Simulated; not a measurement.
## CaCo2As2: which magnetic order is lowest

A self-consistent run ends on one state, which hangs on the start. Several orders of CaCo2As2 are therefore started and their energies compared.

Calculated with an electronic-structure code; PBE; plane-wave spin-polarised DFT, collinear, PAW, self-consistent single point; PAW set soft_1.

In doubt: warnings of the run leave room for a lower electronic state (step 3), so energies may not be the lowest and differences between runs may mislead.

## 1. Set-up

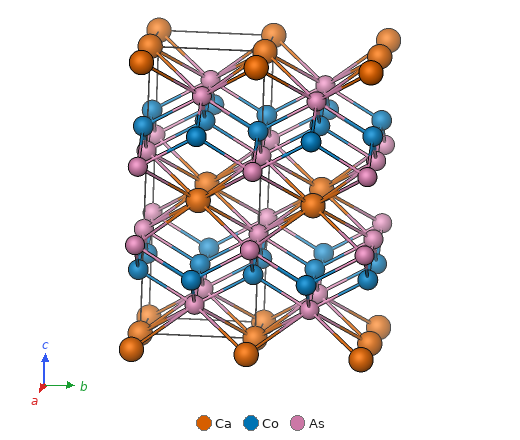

Start, viewed slightly off an axis; calcium orange, cobalt blue, arsenic pink. 2×2×1 cells are drawn. This picture shows the conventional cell, with its axes. Some periodic images of atoms are drawn too.

## 2. Start 1: ferro ++

The first start has every moment pointing the same way.

input.yaml

```yaml
crystal:
  lattice:
    - [-2.0043614094, 2.0043614094, 5.0470084001]
    - [2.0043614094, -2.0043614094, 5.0470084001]
    - [2.0043614094, 2.0043614094, -5.0470084001]
  atoms:
    - { symbol: Ca, position: [0.0, 0.0, 0.0] }
    - { symbol: Co, position: [0.75, 0.25, 0.5], spin: 2.0 }
    - { symbol: Co, position: [0.25, 0.75, 0.5], spin: 2.0 }
    - { symbol: As, position: [0.36348384, 0.36348384, 0.0] }
    - { symbol: As, position: [0.63651616, 0.63651616, 0.0] }
magnetization:
  spin_polarized: true
kpoints:
  mp_grid: { grid: [12, 12, 12] }
hamiltonian:
  xc: pbe
  pseudopotentials: { kind: paw, paw: { folder: soft_1 } }
scf:
  occupations: { method: fermi_dirac, width: 0.05 }
  lower_state_search: "off"
checkpoint:
  write: ground.run
  compress: false
  write_wavefunctions: false
  write_every: 100000
```

Launch:

```
> dft run input.yaml --threads 4 --pin off --max-ram 8192MiB --backend cpu --events-out ev --progress --plain --runs-dir out
```

Numbers of over 12 decimals in the logs are rounded to 6 here.

Output:

```text
basis.fft_grid_basis auto: the FFT boxes are laid along the combinations [[1, 0, 1], [0, 1, 1], [0, 0, 1]] of the cell's own vectors, 4.009, 4.009 and 5.789 Å long. The dense box has 27×27×40 points. Along the cell's own vectors, as sized, it would have 40×40×40, 2.19 times as many. Of the 16 symmetry operations that the crystal satisfies within crystal.symmetry.tolerance (time reversal apart; of a slab, those that k [...]
Engine: dft, x86_64-unknown-linux-gnu
Pseudopotentials: kind: paw
Pseudopotential: Ca, paw, valence charge 10, recommended cutoff 420 eV (normal), soft_1/Ca.paw
Pseudopotential: Co, paw, valence charge 17, recommended cutoff 420 eV (normal), soft_1/Co.paw
Pseudopotential: As, paw, valence charge 15, recommended cutoff 420 eV (normal), soft_1/As.paw
Functional definition: PBE
  parameter kappa = 0.804
  parameter beta = 0.066725
  exchange = pbe_x(kappa = kappa, mu = beta*pi^2/3)
  correlation = pbe_c(beta = beta)
Crystal: 5 atoms, lattice volume = 81.105 Å³
Basis set: ecut = 420 eV, 1605 PW (Γ), FFT grids on a1+a3, a2+a3, a3
Bands: 47, of which v1, the nominal top of the filled ones, is band 37 counted from 1 (36 counted from 0)
Symmetry: 16 space group operations
Space group: I4/mmm (ITA 139), of the structure as read, at distance tolerance 4.3e-5 Å
Magnetic group: BNS 139.531 (UNI 1191), of the structure as read, at distance tolerance 4.3e-5 Å
k-points: 163 of 1728
Non-local potential: Ca, projectors of the file, l = 0: 3, l = 1: 2, l = 2: 2
Non-local potential: Co, projectors of the file, l = 0: 3, l = 1: 2, l = 2: 3, l = 3: 1
Non-local potential: As, projectors of the file, l = 0: 2, l = 1: 2, l = 2: 3, l = 3: 1
PAW form: soft (Blöchl's): semilocal exchange-correlation on the pseudo side does not see the compensation charge
PAW one-centre angular grid: Ca, 110 points (default); XC on 64 Gauss nodes
PAW one-centre angular grid: Co, 590 points (default); XC on 64 Gauss nodes
PAW one-centre angular grid: As, 590 points (default); XC on 64 Gauss nodes
Initial density: superposition of atomic densities (chi_scale 0.1, normalization cell, long waves kept (reshape's long-wave potential 0.00 eV rms))
Starting moments: Σ|m| = 4 μB on 2 of 5 sites
Initial wavefunctions: pseudopotential atomic-orbital guess
Functional: x = pbe(κ = 0.804, μ = 0.219515), c = pbe(β = 0.066725)
iter 1 solved again at ethr=2.90e-3 eV; its pass at ethr=3.10e-3 eV (dr2=2.14e0 eV) is discarded
SCF iter   1: F=—  HF=-21784.439125 eV  |F-HF|=—  |Δ(HF+E_count)|=         —  Δρ=6.01e-2 (↑5.00e-2 ↓6.01e-2)  dr2=2.15e0  dr2_m=1.94e0  M=2.134 μB ∫|m|=2.413 μB  β_m=0.30  ethr=2.90e-3  ⟨swp⟩=1.1  Hψ=81707  notcnv=0
preconditioner: auto → Kerker (q_TF=auto, 2.687 Å⁻¹)  [metal: Δε(μ)=0.008 eV  Ē_g=10.270 eV  σ=0.050 eV  W_gap=0.04  n_scr=32 (ndim 8)  ℏωp=24.7 eV  f_vac=0.000  D(μ)=2.48/eV (n_scr^D=14)]
spin=Collinear: Kerker preconditioning applied to the charge; magnetization (m = ρ↑ − ρ↓) channel mixes plain (no charge-response kernel on spin).
SCF iter   2: F=—  HF=-21784.432638 eV  |F-HF|=—  |Δ(HF+E_count)|=   6.49e-3  Δρ=5.43e-2 (↑3.63e-2 ↓5.43e-2)  dr2=1.46e0  dr2_m=1.35e0  M=1.967 μB ∫|m|=2.230 μB  β_m=0.30  ethr=2.90e-3  ⟨swp⟩=2.2  Hψ=18602  notcnv=0  defer=1
SCF iter   3: F=—  HF=-21784.305142 eV  |F-HF|=—  |Δ(HF+E_count)|=   1.27e-1  Δρ=3.93e-2 (↑3.93e-2 ↓2.63e-2)  dr2=1.56e-1  dr2_m=7.75e-1  M=1.919 μB ∫|m|=2.178 μB  β_m=0.30  ethr=1.97e-3  ⟨swp⟩=3.1  Hψ=27411  notcnv=0  defer=10
SCF iter   4: F=—  HF=-21784.318951 eV  |F-HF|=—  |Δ(HF+E_count)|=   1.38e-2  Δρ=2.82e-2 (↑2.70e-2 ↓2.82e-2)  dr2=4.70e-2  dr2_m=5.57e-1  M=1.809 μB ∫|m|=2.050 μB  β_m=0.30  ethr=2.11e-4  ⟨swp⟩=3.4  Hψ=28885  notcnv=0  defer=518
SCF iter   5: F=—  HF=-21784.361078 eV  |F-HF|=—  |Δ(HF+E_count)|=   4.21e-2  Δρ=2.31e-2 (↑2.31e-2 ↓2.08e-2)  dr2=1.01e-2  dr2_m=3.57e-1  M=1.746 μB ∫|m|=1.982 μB  β_m=0.30  ethr=6.35e-5  ⟨swp⟩=2.2  Hψ=27023  notcnv=0  defer=518
SCF iter   6: F=—  HF=-21784.399061 eV  |F-HF|=—  |Δ(HF+E_count)|=   3.80e-2  Δρ=2.01e-2 (↑2.01e-2 ↓1.59e-2)  dr2=1.44e-2  dr2_m=2.41e-1  M=1.685 μB ∫|m|=1.917 μB  β_m=0.30  ethr=1.37e-5  ⟨swp⟩=2.0  Hψ=26550  notcnv=0  defer=518
SCF iter   7: F=—  HF=-21784.413366 eV  |F-HF|=—  |Δ(HF+E_count)|=   1.43e-2  Δρ=1.58e-2 (↑1.45e-2 ↓1.58e-2)  dr2=1.39e-3  dr2_m=1.71e-1  M=1.628 μB ∫|m|=1.847 μB  β_m=0.30  ethr=1.37e-5  ⟨swp⟩=2.3  Hψ=27373  notcnv=0  defer=518
SCF iter   8: F=—  HF=-21784.427559 eV  |F-HF|=—  |Δ(HF+E_count)|=   1.42e-2  Δρ=1.48e-2 (↑1.08e-2 ↓1.48e-2)  dr2=1.13e-2  dr2_m=1.22e-1  M=1.581 μB ∫|m|=1.788 μB  β_m=0.30  ethr=1.88e-6  ⟨swp⟩=2.0  Hψ=28235  notcnv=0  defer=519
Mixer restart at iter 8: flushing history
spin-set hold released at iteration 8 (site moments contracting): the magnetisation degrees of freedom join the quasi-Newton model from the next iteration; the mixer history was flushed
SCF iter   9: F=—  HF=-21784.436419 eV  |F-HF|=—  |Δ(HF+E_count)|=   8.86e-3  Δρ=1.13e-2 (↑1.01e-2 ↓1.13e-2)  dr2=1.77e-3  dr2_m=8.45e-2  M=1.546 μB ∫|m|=1.744 μB  β_m=0.56  ethr=1.88e-6  ⟨swp⟩=2.0  Hψ=26582  notcnv=0  defer=519
SCF iter  10: F=—  HF=-21784.467636 eV  |F-HF|=—  |Δ(HF+E_count)|=   3.12e-2  Δρ=1.09e-2 (↑3.23e-3 ↓1.09e-2)  dr2=1.21e-1  dr2_m=1.11e-2  M=1.424 μB ∫|m|=1.576 μB  β_m=0.48  ethr=1.88e-6  ⟨swp⟩=2.5  Hψ=32127  notcnv=0  defer=518
SCF iter  11: F=—  HF=-21784.455446 eV  |F-HF|=—  |Δ(HF+E_count)|=   1.22e-2  Δρ=2.01e-3 (↑2.01e-3 ↓1.21e-3)  dr2=5.40e-3  dr2_m=1.88e-4  M=1.369 μB ∫|m|=1.513 μB  β_m=0.55  ethr=1.88e-6  ⟨swp⟩=3.0  Hψ=33622  notcnv=0  defer=510
SCF iter  12: F=—  HF=-21784.455871 eV  |F-HF|=—  |Δ(HF+E_count)|=   4.25e-4  Δρ=1.21e-3 (↑1.21e-3 ↓9.25e-4)  dr2=2.63e-3  dr2_m=3.98e-5  M=1.365 μB ∫|m|=1.502 μB  β_m=0.77  ethr=1.88e-6  ⟨swp⟩=2.0  Hψ=17709  notcnv=0  defer=509
SCF iter  13: F=—  HF=-21784.455821 eV  |F-HF|=—  |Δ(HF+E_count)|=   4.98e-5  Δρ=1.43e-4 (↑1.43e-4 ↓5.53e-5)  dr2=2.73e-5  dr2_m=1.99e-6  M=1.363 μB ∫|m|=1.493 μB  β_m=0.73  ethr=1.88e-6  ⟨swp⟩=2.0  Hψ=17511  notcnv=0  defer=509
SCF iter  14: F=—  HF=-21784.455823 eV  |F-HF|=—  |Δ(HF+E_count)|=   1.59e-6  Δρ=8.49e-5 (↑5.32e-5 ↓8.49e-5)  dr2=1.10e-5  dr2_m=4.48e-7  M=1.362 μB ∫|m|=1.491 μB  β_m=0.86  ethr=3.70e-8  ⟨swp⟩=2.5  Hψ=27137  notcnv=0  defer=512
SCF iter  15: F=—  HF=-21784.455824 eV  |F-HF|=—  |Δ(HF+E_count)|=   9.68e-7  Δρ=4.94e-5 (↑3.20e-5 ↓4.94e-5)  dr2=4.07e-6  dr2_m=8.39e-8  M=1.362 μB ∫|m|=1.491 μB  β_m=0.80  ethr=1.49e-8  ⟨swp⟩=2.2  Hψ=22771  notcnv=0  defer=512
SCF iter  16: F=-21784.455823 eV  HF=-21784.455823 eV  |F-HF|=1.08e-8  |Δ(HF+E_count)|=   4.76e-7  Δρ=3.24e-6 (↑3.08e-6 ↓3.24e-6)  dr2=2.77e-8  dr2_m=2.69e-9  M=1.361 μB ∫|m|=1.490 μB  ethr=1.35e-10  ⟨swp⟩=2.1  Hψ=48014  notcnv=0
SCF 1 converged in 16 iterations: F = -21784.455823 eV  dr2 = 2.77e-8
  greatest PAW one-centre occupation: 1.001 electrons in one spin orbital (limit 2), on the Co atom at site 2 (counted from 0), in its partial waves of l = 1
SCF converged after 16 iterations
Magnetization: 1.3615 μB (37.6807 up, 36.3193 down)
Absolute magnetization: 1.4912 μB (∫|ρ↑−ρ↓|, with the PAW one-centre terms)
Spin contamination: 0.0295 ħ² per cell (⟨S²⟩ above its minimum at these occupations)
Per-site moments (μB) at R_I (Å): [(0.00928557, 1.300115), (0.667356, 0.952299), (0.667356, 0.952299), (0.00540328, 0.952299), (0.00540328, 0.952299)]
Free energy (F): -21784.455823 eV
Harris-Foulkes:  -21784.455823 eV  (|F-HF|=1.08e-8)
Internal energy: -21784.434688 eV  (E = F + TS)
E sigma→0 (E₀):  -21784.445256 eV
Entropy (-TS):   -0.021135 eV (-4.227 meV/atom)
Fermi energy:    13.607852 eV
--- Per-component energies (eV) ---
  E_band       = -1120.249687
  E_kinetic    = 1044.939997
  E_local      = -11860.656251  (includes V_loc(G=0)·N_el)
  E_nonlocal   = 186.522327
  E_hartree    = 5744.800579
  E_xc         = -456.107034
  E_vxc        = -547.901590  (∫ρ·V_xc dr)
  E_paw        = -8050.039827  (= ΣΔE_a)
  E_vpaw       = -1432.752118  (= ΣTr[D̂ρ^β])
  E_aug_tail   = -0.000034  (compensation charges beyond the density's cutoff)
  E_ewald      = -8393.894446
  E_smearing   = -0.021135  (= −TS)
  E_closure    = -0.000000  (closes the sum)
  Σ components = -21784.455823   (vs F -21784.455823, Δ=0.00e0)
```

It took 16 s on 4 threads of Intel Xeon Platinum 8488C (Sapphire Rapids), shared host; peak memory 1.1 GiB; 63 s of CPU time.

The column dr2 measures how far the density is from self-consistency, as an energy; F and HF (Harris–Foulkes) agree once it is small.

Site moment by atom:

| atom | site moment (μB) |
| --- | --- |
| Ca1 | 0.009 |
| Co2 | 0.667 |
| Co3 | 0.667 |
| As4 | 0.005 |
| As5 | 0.005 |

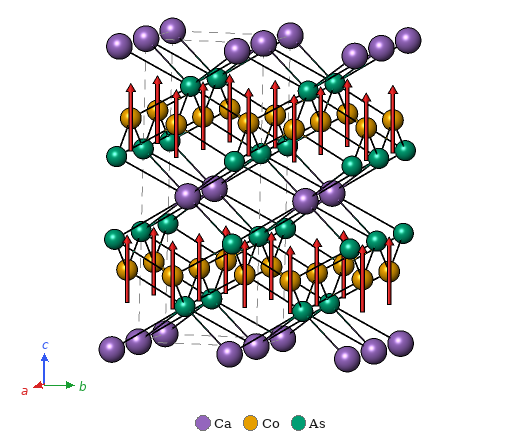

Site moment as arrows, the longest 0.667 μB. Up and down stand for the sign. Arrows give size and sign along the axis of quantisation, drawn up and down the page. 2×2×1 conventional cells are drawn. Some periodic images of atoms are drawn too.

The run ends ferromagnetic, with moments up to 0.667 μB.

## 3. Start 2: antiferro +−

Now an order with opposed moments, at the same cutoff and smearing.

Edit input.yaml of step 2 so:

```diff
@@ -8,3 +8,3 @@
     - { symbol: Co, position: [0.75, 0.25, 0.5], spin: 2.0 }
-    - { symbol: Co, position: [0.25, 0.75, 0.5], spin: 2.0 }
+    - { symbol: Co, position: [0.25, 0.75, 0.5], spin: -2.0 }
     - { symbol: As, position: [0.36348384, 0.36348384, 0.0] }
```

Output:

```text
[...]
Crystal: 5 atoms, lattice volume = 81.105 Å³
Basis set: ecut = 420 eV, 1605 PW (Γ), FFT grids on a1+a3, a2+a3, a3
Bands: 47, of which v1, the nominal top of the filled ones, is band 37 counted from 1 (36 counted from 0)
Symmetry: 8 space group operations
[...]
k-points: 163 of 1728 (time reversal used)
[...]
Starting moments: Σ|m| = 4 μB on 2 of 5 sites
Starting magnetic order: antiferromagnet; an inversion exchanges its spin sublattices: spin-degenerate at every k-point
[...]
SCF iter  35: F=-21784.352661 eV  HF=-21784.352661 eV  |F-HF|=6.18e-11  |Δ(HF+E_count)|=  7.28e-11  Δρ=2.30e-7 (↑1.17e-7 ↓2.30e-7)  dr2=7.08e-11  dr2_m=6.35e-12  M=0.000 μB ∫|m|=0.000 μB  ethr=1.38e-12  ⟨swp⟩=1.2  Hψ=34807  notcnv=0
WARN: the starting moments were not kept: the SCF closed with an absolute magnetisation of 1.2e-5 μB, where they sum to 4 μB in size (2 sites). That is at most 0.1 of that sum. Measured as dr2_m measures the in/out step, that magnetisation stands 1.7e-10 eV from none, at or under the dr2_threshold of 1.0e-7 eV: it is no larger than a step whose dr2_m would equal this threshold. The system may hold no moment; this SCF [...]
The SCF converged. Along the directions that its mixing steps explored, a Ritz value of the dielectric operator 1 − χ₀K read negative at each of the last 4 readings (its real part and the size of its imaginary part sum to between -0.93 and -0.63).
SCF 1 converged in 35 iterations: F = -21784.352661 eV  dr2 = 7.08e-11
[...]
No search for a lower state was made along the close's negative reading: the deck asks for none (scf.lower_state_search: off) (following: asked_to_warn; scf.lower_state_search in the input reference).
SCF converged after 35 iterations
Magnetization: 0.0000 μB (37.0000 up, 37.0000 down)
Absolute magnetization: 0.0000 μB (∫|ρ↑−ρ↓|, with the PAW one-centre terms)
[...]
Per-site moments (μB) at R_I (Å): [(4.301889494089819e-8, 1.300115), (7.436034868722135e-6, 0.952299), (-2.980567204200473e-6, 0.952299), (5.618579543115251e-8, 0.952299), (5.6185796032872494e-8, 0.952299)]
Free energy (F): -21784.352661 eV
[...]
Internal energy: -21784.299699 eV  (E = F + TS)
E sigma→0 (E₀):  -21784.326180 eV
Entropy (-TS):   -0.052962 eV (-10.592 meV/atom)
Fermi energy:    13.638702 eV
[...]
```

Elapsed: 60 s, on 4 threads; peak memory 1.1 GiB.

The site moment vanishes on all atoms.

The run ends non-magnetic by the rule used here (no moment over 0.15 μB; the largest is 0.000), 20.6 meV an atom above the first run in free energy.

## 4. Start 3: antiferro q=(0,0,1/2) +−+−

Wavevectors q are in fractions of the reciprocal vectors of the first cell as typed.

The cell is doubled to 10 atoms to hold this order.

input.yaml, the sections that differ from step 3:

```yaml
crystal:
  lattice:
    - [-2.0043614094, 2.0043614094, 5.0470084001]
    - [2.0043614094, -2.0043614094, 5.0470084001]
    - [4.0087228188, 4.0087228188, -10.0940168002]
  atoms:
    - { symbol: Ca, position: [0.0, 0.0, 0.0] }
    - { symbol: Ca, position: [0.0, 0.0, 0.5] }
    - { symbol: Co, position: [0.75, 0.25, 0.25], spin: 2.0 }
    - { symbol: Co, position: [0.75, 0.25, 0.75], spin: -2.0 }
    - { symbol: Co, position: [0.25, 0.75, 0.25], spin: 2.0 }
    - { symbol: Co, position: [0.25, 0.75, 0.75], spin: -2.0 }
    - { symbol: As, position: [0.36348384, 0.36348384, 0.0] }
    - { symbol: As, position: [0.36348384, 0.36348384, 0.5] }
    - { symbol: As, position: [0.63651616, 0.63651616, 0.0] }
    - { symbol: As, position: [0.63651616, 0.63651616, 0.5] }
kpoints:
  mp_grid: { grid: [12, 12, 6] }
# magnetization, hamiltonian, scf, checkpoint: as in step 3
```

Output:

```text
[...]
Crystal: 10 atoms, lattice volume = 162.209 Å³
Basis set: ecut = 420 eV, 3179 PW (Γ), FFT grids on a1+a2+a3, a2, −a1+a2
Bands: 94, of which v1, the nominal top of the filled ones, is band 74 counted from 1 (73 counted from 0)
Symmetry: 8 space group operations
[...]
k-points: 154 of 864
[...]
Starting moments: Σ|m| = 8 μB on 4 of 10 sites
[...]
Free energy (F): -43568.772011 eV
[...]
Internal energy: -43568.702256 eV  (E = F + TS)
E sigma→0 (E₀):  -43568.737134 eV
Entropy (-TS):   -0.069755 eV (-6.976 meV/atom)
Fermi energy:    13.640446 eV
[...]
[key lines of the parts left out:]
SCF converged after 19 iterations
Magnetization: 0.0000 μB (74.0000 up, 74.0000 down)
```

It took 44 s on 4 threads; peak memory 2.6 GiB.

Site moment by atom:

| atom | site moment (μB) |
| --- | --- |
| Ca1 | 0.000 |
| Ca2 | 0.000 |
| Co3 | 0.507 |
| Co4 | -0.507 |
| Co5 | 0.507 |
| Co6 | -0.507 |
| As7 | 0.000 |
| As8 | 0.000 |
| As9 | 0.000 |
| As10 | 0.000 |

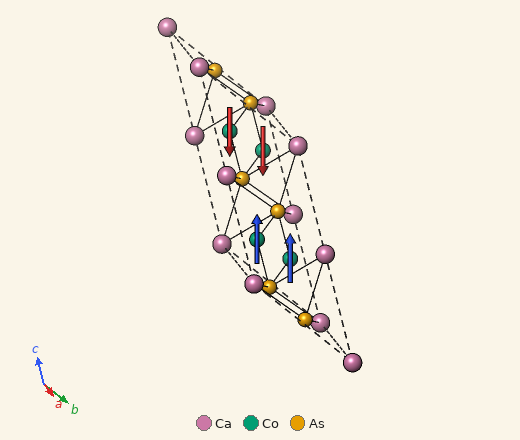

Site moment as arrows, the longest 0.507 μB. Up and down stand for the sign. Arrows give size and sign along the axis of quantisation, drawn up and down the page. The two directions have two colours. Bonds to atoms that aren't drawn are left out. Some periodic images of atoms are drawn too.

The run ends antiferromagnetic, with moments up to 0.507 μB, 14.0 meV an atom above the first run in free energy.

## 5. Start 4: antiferro q=(1/2,1/2,1/2) +−−+

The density is converged from the given moments; the state reached depends on that start.

This order needs a doubled cell of 10 atoms.

This run holds the same structure in another cell (a 5.789 → 11.577 Å, b 5.789 → 10.094 Å, c 11.577 → 4.009 Å, α 139.5 → 90.0°, β 139.5 → 69.7°, γ 58.6 → 29.3°).

input.yaml, the sections that differ from step 4:

```yaml
crystal:
  lattice:
    - [-4.0087228188, 4.0087228188, 10.0940168002]
    - [0.0, 0.0, 10.0940168002]
    - [0.0, 4.0087228188, 0.0]
  atoms:
    - { symbol: Ca, position: [0.0, 0.0, 0.0] }
    - { symbol: Ca, position: [0.5, 0.0, 0.0] }
    - { symbol: Co, position: [0.0, 0.25, 0.5], spin: 2.0 }
    - { symbol: Co, position: [0.5, 0.25, 0.5], spin: -2.0 }
    - { symbol: Co, position: [0.5, 0.75, 0.5], spin: -2.0 }
    - { symbol: Co, position: [0.0, 0.75, 0.5], spin: 2.0 }
    - { symbol: As, position: [0.0, 0.36348384, 0.0] }
    - { symbol: As, position: [0.5, 0.36348384, 0.0] }
    - { symbol: As, position: [0.0, 0.63651616, 0.0] }
    - { symbol: As, position: [0.5, 0.63651616, 0.0] }
kpoints:
  mp_grid: { grid: [6, 12, 12] }
# magnetization, hamiltonian, scf, checkpoint: as in step 4
```

Output:

```text
[...]
Crystal: 10 atoms, lattice volume = 162.209 Å³
Basis set: ecut = 420 eV, 3185 PW (Γ)
Bands: 94, of which v1, the nominal top of the filled ones, is band 74 counted from 1 (73 counted from 0)
Symmetry: 16 space group operations
[...]
k-points: 100 of 864
[...]
Starting moments: Σ|m| = 8 μB on 4 of 10 sites
[...]
Free energy (F): -43568.705328 eV
[...]
Internal energy: -43568.599404 eV  (E = F + TS)
E sigma→0 (E₀):  -43568.652366 eV
Entropy (-TS):   -0.105925 eV (-10.592 meV/atom)
Fermi energy:    13.638703 eV
[...]
[key lines of the parts left out:]
SCF converged after 24 iterations
Magnetization: 0.0000 μB (74.0000 up, 74.0000 down)
```

Elapsed: 37 s, on 4 threads; peak memory 2 GiB; 2.4 min of CPU time.

The run ends non-magnetic by the rule used here (no moment over 0.15 μB; the largest is 0.000), 20.6 meV an atom above the first run in free energy.

[end of part 1 of 2]

[Logs and program files are shortened in this print: banners, set-up blocks, solver, clock and traceback lines can be left out without a mark of their own.]

[Logs are printed without paths, hosts, clocks, repeated set-up lines and the standing remarks that a program may print on its own settings, such as how far it seeks lower states.]

[Hosts, paths, dates, database ids (printed as entryN), source tags and the programs' standing remarks are cut or masked in the printed files.]

[Where a cell is said to come from a database of computed structures, the database is the Materials Project.]
